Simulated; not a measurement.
# Ta2O5 (Pmmm): G0W0 under other settings

A base run on Ta2O5 (Pmmm), then changed inputs.

Calculated with an electronic-structure code; G0W0 on LDA, plane waves, PAW; PAW set soft_1.

## 1. The structure

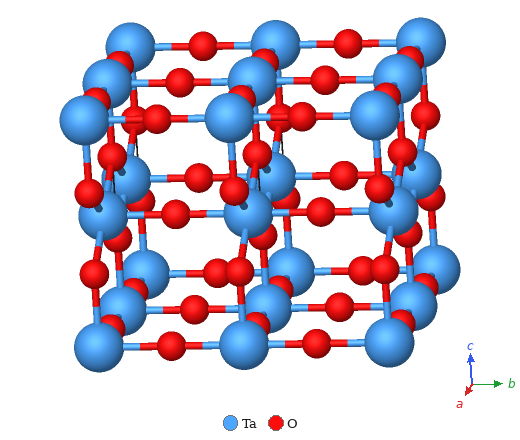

The starting structure, seen slightly off an axis (tantalum blue, oxygen red). 2×2×1 cells are drawn. Some periodic images of atoms are drawn too.

Geometry: measured cell, ions relaxed with LDA. The runs that relaxed it are not among those shown. Spin-orbit coupling is left out unless a step names it.

## 2. The base run: 4×4×2 mesh, 202 empty bands, screening to 100 eV, PAW set soft_1 files

Now the one-shot GW correction: screening in the RPA, then the self-energy of the levels asked for. This step takes PAW set soft_1 files.

Input file input.yaml:

```yaml
crystal:
  lattice:
    - [3.677, 0.0, 0.0]
    - [0.0, 3.897, 0.0]
    - [0.0, 0.0, 6.217]
  atoms:
    - { symbol: Ta, position: [0.5, 0.0, 0.5] }
    - { symbol: Ta, position: [0.0, 0.0, 0.0] }
    - { symbol: O, position: [0.0, 0.0, 0.3219126261] }
    - { symbol: O, position: [0.0, 0.0, 0.6780873739] }
    - { symbol: O, position: [0.5, 0.5, 0.5] }
    - { symbol: O, position: [0.5, 0.0, 0.0] }
    - { symbol: O, position: [0.0, 0.5, 0.0] }
kpoints:
  mp_grid: { grid: [4, 4, 2] }
hamiltonian:
  xc: lda
  pseudopotentials: { kind: paw, paw: { folder: soft_1 }, xc_functional: pbe }
scf:
  occupations: { method: fixed }
gw:
  n_empty_bands: 202
  ecut_chi: 100
  qp_bands: [v2, c2]
  qp_kpoints: band_edges
  screening: { model: contour_deformation }
```

Run with:

```bash
> dft run input.yaml --threads 3 --pin off --max-ram 92160MiB --backend cuda --events-out ev --progress --plain --runs-dir out --devices 1 --max-vram 13GiB
```

Numbers of over 12 decimals in the logs are rounded to 6 here.

The program printed:

```text
GPUs: using 1 of 1 available (devices: 1).
Engine: dft, x86_64-unknown-linux-gnu
Pseudopotentials: kind: paw
Pseudopotential: Ta, paw, valence charge 13, recommended cutoff 420 eV (normal), soft_1/Ta.paw
Pseudopotential: O, paw, valence charge 6, recommended cutoff 420 eV (normal), soft_1/O.paw
Functional definition: SPW92
  exchange = slater_x
  correlation = pw_c
device memory: the entry about to start is reckoned to put 1.3 GiB on a device that reports 35.7 GiB free (of which the cap on the GPU budget leaves the run 13.0 GiB)
GPU FFT provider: cuFFT
GPU libraries: cuBLAS 13.8.2, cuFFT 12.4.0, cuSOLVER 12.3.4
Crystal: 7 atoms, lattice volume = 89.085 Å³
Basis set: ecut = 420 eV, 1749 PW (Γ)
Bands: 35, of which v1, the nominal top of the filled ones, is band 28 counted from 1 (27 counted from 0)
Symmetry: 8 space group operations
Space group: Pmmm (ITA 47), of the structure as read, at distance tolerance 4.5e-5 Å
k-points: 18 of 32
Non-local potential: Ta, projectors of the file, l = 0: 3, l = 1: 2, l = 2: 2, l = 3: 1
Non-local potential: O, projectors of the file, l = 0: 2, l = 1: 2, l = 2: 1
PAW form: soft (Blöchl's): semilocal exchange-correlation on the pseudo side does not see the compensation charge
PAW frozen core: Ta, regenerated for the run's functional, and the local potential with it (the file was generated under x = pbe(κ = 0.804, μ = 0.219515), c = pbe(β = 0.066725))
PAW frozen core: O, regenerated for the run's functional, and the local potential with it (the file was generated under x = pbe(κ = 0.804, μ = 0.219515), c = pbe(β = 0.066725))
PAW one-centre angular grid: Ta, 590 points (default); XC on 64 Gauss nodes
PAW one-centre angular grid: O, 110 points (default); XC on 64 Gauss nodes
Initial density: superposition of atomic densities (chi_scale 0.1, normalization cell, long waves kept (reshape's long-wave potential 0.02 eV rms))
Initial wavefunctions: pseudopotential atomic-orbital guess
GPU buffer pool allocated for 30375 grid points (all kernels)
GPU transforms: local potential and band sums: pruned to the plane-wave sphere, on 25×27×45
Functional: x = slater, c = lda
SCF iter   1: F=—  HF=-22149.410162 eV  |F-HF|=—  |Δ(HF+E_count)|=         —  Δρ=7.26e-2  dr2=4.81e0  ethr=3.10e-3  ⟨swp⟩=3.9  Hψ=2257  notcnv=0  defer=51
preconditioner: auto → Resta (q_TF=auto, 2.525 Å⁻¹)  ε∞=5.9  [insulator: Δε(μ)=2.418 eV  Ē_g=11.243 eV  n_scr=20 (ndim 8)  ℏωp=24.9 eV  f_vac=0.012  ε∞_Penn≈5.9]
SCF iter   2: F=—  HF=-22148.415034 eV  |F-HF|=—  |Δ(HF+E_count)|=   9.95e-1  Δρ=3.79e-2  dr2=9.63e-1  ethr=3.10e-3  ⟨swp⟩=2.0  Hψ=1174  notcnv=0  defer=67
SCF iter   3: F=—  HF=-22148.179547 eV  |F-HF|=—  |Δ(HF+E_count)|=   2.35e-1  Δρ=1.63e-2  dr2=2.83e-1  ethr=1.72e-3  ⟨swp⟩=2.0  Hψ=855  notcnv=0  defer=81
[...]
E_paw        = -16875.547024  (= ΣΔE_a)
  E_vpaw       = -438.495924  (= ΣTr[D̂ρ^β])
  E_aug_tail   = 0.004152  (compensation charges beyond the density's cutoff)
  E_ewald      = -3789.445958
  E_core_change = 1.002601  (= ΣΔE_core)
  E_smearing   = -0.000000  (= −TS)
  E_closure    = 0.000000  (closes the sum)
  Σ components = -22148.107616   (vs F -22148.107616, Δ=0.00e0)
--- Band table (eV; the first three rows and the last of 18) ---
  k-point 0: bands = [... 24 lower, 7.2069, 7.8752, 7.8795, 8.0694, 9.0353, 9.4857, 9.9023, 10.8133, ... 3 higher]
  k-point 1: bands = [... 24 lower, 6.6778, 7.4276, 7.8492, 8.0648, 9.5044, 9.9516, 10.2189, 10.9535, ... 3 higher]
  k-point 2: bands = [... 24 lower, 6.5997, 7.2269, 7.4380, 7.7676, 9.1780, 10.8417, 11.0853, 11.2278, ... 3 higher]
  k-point 17: bands = [... 24 lower, 5.5425, 6.2569, 7.8494, 8.7401, 9.5806, 12.0074, 12.1177, 12.9439, ... 3 higher]
--- G₀W₀: contour deformation, 9 samples at zero and on the imaginary axis and 1 off it, 32 q-points, 202 empty bands' worth ---
  eigenvalues of the whole cell's RPA ε∞ on this k-mesh (on a slab, of 1 + 4πα/V) = 6.9001, 7.4760, 12.2950; static W/v taken at q = 0 is 0.116899
  gw.qp_kpoints: band_edges: 12 of 18 stored k-points solved, in 1 pass; an edge of the gap read off the rows below is read off those points alone
    valence top: of the k-points left out ik 11 came nearest to being solved in a further pass, in band 28 (counted from 1, as in the quasiparticle table): it holds the edge there only if its correction is more favourable than any solved in that band by at least 0.556 eV; those differ by 0.104 eV
    conduction bottom: of the k-points left out ik 15 came nearest to being solved in a further pass, in band 29 (counted from 1, as in the quasiparticle table): it holds the edge there only if its correction is more favourable than any solved in that band by at least 0.579 eV; those differ by 0.111 eV
  `?` marks the rows in doubt; gw_qp.tsv's column doubts and the gw_qp event give each row's grounds
    ik  band        ε_KS         Σx   Σc(E_QP)       V_xc       Z   E_QP_lin       E_QP  E_QP is
     0    27      7.8795   -26.0643     4.6756   -21.3411  0.6796     7.8319     7.8319  root
     0    28      8.0694   -26.2118     4.9858   -21.1083  0.6682     7.9491     7.9517  root
     0    29      9.0353   -11.1342    -5.3294   -17.4170  0.7210     9.9670     9.9887  root
     0    30      9.4857   -13.4201    -4.8163   -19.2982  0.7372    10.5200    10.5475  root
     1    27      7.8492   -27.6852     4.8403   -22.7107  0.6959     7.7113     7.7150  root
     1    28      8.0648   -26.2122     4.9901   -21.1038  0.6685     7.9437     7.9465  root
     1    29      9.5044   -13.4404    -4.8517   -19.3564  0.7362    10.5418    10.5687  root
     1    30      9.9516   -13.2234    -5.2885   -19.5022  0.6884    10.9045    10.9418  root
[...]
8    28      7.9824   -25.6416     5.0140   -20.4985  0.6567     7.8742     7.8534  root ?
[...]
17    27      7.8494   -25.9778     4.8640   -21.0783  0.6760     7.8139     7.8139  root
    17    28      8.7401   -26.4093     4.9726   -21.3700  0.6792     8.6729     8.6734  root
    17    29      9.5806   -12.7095    -5.8034   -19.5674  0.6926    10.5963    10.6351  root
    17    30     12.0074   -15.9362    -5.0655   -22.1947  0.7142    13.1618    13.2004  root
[key lines of the parts left out:]
SCF converged after 12 iterations
Free energy (F): -22148.107616 eV
Fermi energy:    8.740122 eV
```

Wall time 36 s (1 × NVIDIA H100 80GB HBM3 (shared by 6 runs) with 3 threads of AMD EPYC 7R13 (Zen 3), shared host); peak memory 1.3 GiB.

This step gave:

* bands summed: 230
* RPA ε∞ on this mesh (eigenvalues): 6.900, 7.476, 12.30
* plane waves in the screening matrix: 193
* q-points in the mesh: 32
* G0W0 gap on the mesh: 1.241 eV
* k of the valence top: -0.5, -0.5, 0
* k of the conduction bottom: -0.5, 0, 0
* starting gap on the mesh: 0.1975 eV
* Z at the valence top: 0.6793
* Z at the conduction bottom: 0.7334
* least direct G0W0 gap on the computed points: 1.389 eV

The gap on the mesh goes from 0.20 eV to 1.24 eV, a correction of +1.04 eV. Between the two edge states, bare exchange in place of the xc potential would open the gap by 10.70 eV, and correlation takes back 9.66 eV.

## 3. Variant: potentials

Other atomic data (norm-conserving) test the pseudisation: the cutoff goes from 420 to 1142.88 eV, with the same valence electrons.

This step: G0W0 on LDA, plane waves, norm-conserving pseudopotentials.

input.yaml, as its differences from that of step 2:

```diff
@@ -17,3 +17,3 @@
   xc: lda
-  pseudopotentials: { kind: paw, paw: { folder: soft_1 }, xc_functional: pbe }
+  pseudopotentials: { kind: nc }
 scf:
```

The program printed:

```text
GPUs: using 1 of 1 available (devices: 1).
[...]
GPU FFT provider: cuFFT
GPU libraries: cuBLAS 13.8.2, cuFFT 12.4.0, cuSOLVER 12.3.4
Crystal: 7 atoms, lattice volume = 89.085 Å³
Basis set: ecut = 1142.878222 eV, 7815 PW (Γ)
Bands: 35, of which v1, the nominal top of the filled ones, is band 28 counted from 1 (27 counted from 0)
[... 1 set-up line as in the run before ...]
[...]
k-points: 18 of 32
[...]
GPU buffer pool allocated for 145800 grid points (all kernels)
[...]
SCF iter   1: F=—  HF=-5801.442230 eV  |F-HF|=—  |Δ(HF+E_count)|=         —  Δρ=8.12e-2  dr2=5.95e0  ethr=3.10e-3  ⟨swp⟩=4.9  Hψ=2509  notcnv=0  defer=76
[...]
SCF iter  11: F=-5799.576241 eV  HF=-5799.576241 eV  |F-HF|=6.01e-9  |Δ(HF+E_count)|=   1.18e-7  Δρ=5.60e-6  dr2=2.31e-8  ethr=1.79e-10  ⟨swp⟩=9.5  Hψ=2528  notcnv=0
SCF 1 converged in 11 iterations: F = -5799.576241 eV  dr2 = 2.31e-8
[...]
0    27      7.8570   -25.9975     4.6846   -21.2535  0.6866     7.7973     7.7976  root
     0    28      8.0486   -26.1021     4.9916   -20.9830  0.6746     7.9184     7.9211  root
     0    29      9.0393   -11.0658    -5.3920   -17.3963  0.7287     9.9715     9.9778  root
     0    30      9.4730   -13.3515    -4.8954   -19.2852  0.7444    10.5012    10.5113  root
     1    27      7.8034   -27.6331     4.8504   -22.6424  0.7033     7.6600     7.6631  root
     1    28      8.0442   -26.1027     4.9957   -20.9787  0.6746     7.9130     7.9159  root
     1    29      9.4917   -13.3713    -4.9309   -19.3431  0.7430    10.5226    10.5326  root
     1    30      9.9466   -13.1402    -5.3584   -19.4672  0.6977    10.9049    10.9151  root
[...]
17    27      7.8353   -26.0291     4.8687   -21.1086  0.6826     7.7832     7.7835  root
    17    28      8.7230   -26.4692     4.9805   -21.4031  0.6861     8.6367     8.6375  root
    17    29      9.5854   -12.6491    -5.8824   -19.5560  0.7024    10.6006    10.6098  root
    17    30     12.0003   -15.8615    -5.1469   -22.1770  0.7224    13.1540    13.1690  root
[key lines of the parts left out:]
SCF converged after 11 iterations
Free energy (F): -5799.576241 eV
Fermi energy:    8.722989 eV
```

Elapsed: 30 s, on 1 × NVIDIA H100 80GB HBM3 (shared by 6 runs) with 3 threads; peak memory 1.7 GiB; 51 s of CPU time.

The G0W0 gap on the mesh is 1.252 eV.

Against the base:

```csv
setting,base,variant
files,PAW set soft_1,norm-conserving
```

```csv
quantity,variant,base
starting gap on the mesh,0.209,0.198
G0W0 gap on the mesh,1.252,1.241
least direct G0W0 gap on the computed points,1.404,1.389
Z at the valence top,0.686,0.679
Z at the conduction bottom,0.741,0.733
```

## 4. Variant: potentials

This step: G0W0 on LDA, plane waves, PAW.

input.yaml, as its differences from that of step 3:

```diff
@@ -17,3 +17,3 @@
   xc: lda
-  pseudopotentials: { kind: nc }
+  pseudopotentials: { kind: paw, source: dft }
 scf:
```

The program printed:

```text
GPUs: using 1 of 1 available (devices: 1).
[...]
GPU FFT provider: cuFFT
GPU libraries: cuBLAS 13.8.2, cuFFT 12.4.0, cuSOLVER 12.3.4
Crystal: 7 atoms, lattice volume = 89.085 Å³
Basis set: ecut = 930 eV, 5767 PW (Γ)
Bands: 51, of which v1, the nominal top of the filled ones, is band 42 counted from 1 (41 counted from 0)
[... 1 set-up line as in the run before ...]
[...]
k-points: 18 of 32
[...]
GPU buffer pool allocated for 145800 grid points (all kernels)
[...]
SCF iter   1: F=—  HF=-35845.013439 eV  |F-HF|=—  |Δ(HF+E_count)|=         —  Δρ=8.42e-2  dr2=5.28e0  ethr=3.10e-3  ⟨swp⟩=3.9  Hψ=2962  notcnv=0  defer=90
[...]
SCF iter  11: F=-35842.942392 eV  HF=-35842.942392 eV  |F-HF|=1.58e-8  |Δ(HF+E_count)|=   1.55e-7  Δρ=1.02e-5  dr2=7.89e-8  ethr=1.19e-10  ⟨swp⟩=10.5  Hψ=3490  notcnv=0
SCF 1 converged in 11 iterations: F = -35842.942392 eV  dr2 = 7.89e-8
[...]
0    41      9.6321   -28.1425     4.9214   -23.0736  0.7040     9.4808     9.4845  root
     0    42      9.8216   -26.5567     4.9973   -21.4277  0.6771     9.6872     9.6899  root
     0    43     10.7751   -11.1052    -5.3628   -17.3865  0.7285    11.6867    11.6937  root
     0    44     11.2217   -13.3868    -4.8535   -19.2680  0.7439    12.2391    12.2494  root
     1    41      9.6052   -27.9990     4.8531   -23.0005  0.7041     9.4562     9.4598  root
     1    42      9.8174   -26.5568     5.0017   -21.4223  0.6770     9.6819     9.6846  root
     1    43     11.2410   -13.4075    -4.8899   -19.3278  0.7428    12.2616    12.2715  root
     1    44     11.6945   -13.1955    -5.3284   -19.4778  0.6974    12.6357    12.6483  root
[...]
17    41      9.5757   -25.9798     4.8618   -21.0740  0.6828     9.5314     9.5316  root
    17    42     10.4645   -26.4099     4.9707   -21.3636  0.6862    10.3884    10.3890  root
    17    43     11.3283   -12.6880    -5.8490   -19.5474  0.7016    12.3298    12.3386  root
    17    44     13.7533   -15.8777    -5.1139   -22.1534  0.7222    14.9003    14.9151  root
[key lines of the parts left out:]
SCF converged after 11 iterations
Free energy (F): -35842.942392 eV
Fermi energy:    10.464492 eV
```

Run time: 33 s. Hardware: 1 × NVIDIA H100 80GB HBM3 (shared by 6 runs) with 3 threads; peak memory 1.7 GiB.

The G0W0 gap on the mesh is 1.230 eV.

Against the base:

```csv
setting,base,variant
files,PAW set soft_1,hard PAW
```

```csv
quantity,variant,base
starting gap on the mesh,0.211,0.198
G0W0 gap on the mesh,1.230,1.241
least direct G0W0 gap on the computed points,1.375,1.389
Z at the valence top,0.686,0.679
Z at the conduction bottom,0.740,0.733
```

## 5. Variant: frequency model

A plasmon pole stands in for the full frequency dependence of the screening; this run shows what that costs in accuracy.

This step: G0W0 on LDA, plane waves, PAW; PAW set soft_1.

input.yaml, as its differences from that of step 4:

```diff
@@ -17,3 +17,3 @@
   xc: lda
-  pseudopotentials: { kind: paw, source: dft }
+  pseudopotentials: { kind: paw, paw: { folder: soft_1 }, xc_functional: pbe }
 scf:
@@ -25,2 +25,2 @@
   qp_kpoints: band_edges
-  screening: { model: contour_deformation }
+  screening: { model: godby_needs }
```

The program printed:

```text
GPUs: using 1 of 1 available (devices: 1).
[...]
GPU FFT provider: cuFFT
GPU libraries: cuBLAS 13.8.2, cuFFT 12.4.0, cuSOLVER 12.3.4
Crystal: 7 atoms, lattice volume = 89.085 Å³
Basis set: ecut = 420 eV, 1749 PW (Γ)
Bands: 35, of which v1, the nominal top of the filled ones, is band 28 counted from 1 (27 counted from 0)
[... 1 set-up line as in the run before ...]
[...]
k-points: 18 of 32
[...]
GPU buffer pool allocated for 30375 grid points (all kernels)
[...]
SCF iter   1: F=—  HF=-22149.410162 eV  |F-HF|=—  |Δ(HF+E_count)|=         —  Δρ=7.26e-2  dr2=4.81e0  ethr=3.10e-3  ⟨swp⟩=3.9  Hψ=2257  notcnv=0  defer=51
[...]
SCF iter  12: F=-22148.107616 eV  HF=-22148.107616 eV  |F-HF|=5.35e-10  |Δ(HF+E_count)|=   4.48e-8  Δρ=2.09e-6  dr2=4.74e-9  ethr=1.79e-10  ⟨swp⟩=1.1  Hψ=1596  notcnv=0
SCF 1 converged in 12 iterations: F = -22148.107616 eV  dr2 = 4.74e-9
[...]
0    27      7.8795   -26.0643     4.7367   -21.3411  0.7692     7.8930     7.8930  root
     0    28      8.0694   -26.2118     5.0266   -21.1083  0.7705     7.9924     7.9924  root
     0    29      9.0353   -11.1342    -5.2655   -17.4170  0.8124    10.0599    10.0527  root
     0    30      9.4857   -13.4201    -4.7784   -19.2982  0.8178    10.5911    10.5854  root
     1    27      7.8492   -27.6852     4.9048   -22.7107  0.7765     7.7795     7.7796  root
     1    28      8.0648   -26.2122     5.0303   -21.1038  0.7706     7.9867     7.9866  root
     1    29      9.5044   -13.4404    -4.8109   -19.3564  0.8175    10.6154    10.6095  root
     1    30      9.9516   -13.2234    -5.1282   -19.5022  0.7751    11.0548    11.1022  root
[...]
17    27      7.8494   -25.9778     4.9257   -21.0783  0.7632     7.8756     7.8756  root
    17    28      8.7401   -26.4093     5.0569   -21.3700  0.7655     8.7577     8.7577  root
    17    29      9.5806   -12.7095    -5.6715   -19.5674  0.7944    10.7466    10.7670  root
    17    30     12.0074   -15.9362    -4.9679   -22.1947  0.8100    13.3140    13.2979  root
[key lines of the parts left out:]
SCF converged after 12 iterations
Free energy (F): -22148.107616 eV
Fermi energy:    8.740122 eV
```

Elapsed: 36 s, on 1 × NVIDIA H100 80GB HBM3 (shared by 6 runs) with 3 threads; peak memory 1.3 GiB.

The G0W0 gap on the mesh is 1.187 eV.

Against the base:

```csv
setting,base,variant
frequency model,contour deformation,plasmon pole
```

```csv
quantity,variant,base
starting gap on the mesh,0.198,0.198
G0W0 gap on the mesh,1.187,1.241
least direct G0W0 gap on the computed points,1.365,1.389
Z at the valence top,0.766,0.679
Z at the conduction bottom,0.817,0.733
```

## 6. What came out

```yaml
base: 1.24 eV, 36 s
potentials: 1.25 eV, 30 s
potentials: 1.23 eV, 33 s
frequency_model: 1.19 eV, 36 s
```

In words: Potentials: the gap moves by +0.01 eV (the plane-wave cutoff goes from 420 to 1142.88 eV). Potentials: the gap moves by −0.01 eV (the plane-wave cutoff goes from 420 to 930 eV). Frequency model: the gap moves by −0.05 eV. All runs here use a coarse mesh and modest cutoffs; they test settings and are not final values. The 4×4×2 mesh is coarse for this cell (its supercell is 12 Å along the shortest edge). The RPA ε∞ on it, from the LDA start, is 6.90, 7.48 and 12.30; such meshes misread the long-range screening, most where the gap is narrow. The many-body steps are scalar-relativistic: spin-orbit coupling is not in them.

[Paths, hosts, dates, memory and timing lines, banners, echoed tables and standing remarks are left out of the program output.]

[Logs are printed without paths, hosts, clocks, repeated set-up lines and the standing remarks that a program may print on its own settings, such as how far it seeks lower states.]

[Runs of the session that timed out or met a known fault of the program may be left out.]

[Cells called generated may have been cut or substituted from an entry of the Crystallography Open Database or the Materials Project.]

[Hosts, paths, dates, database ids (printed as entryN), source tags and the programs' standing remarks are cut or masked in the printed files.]
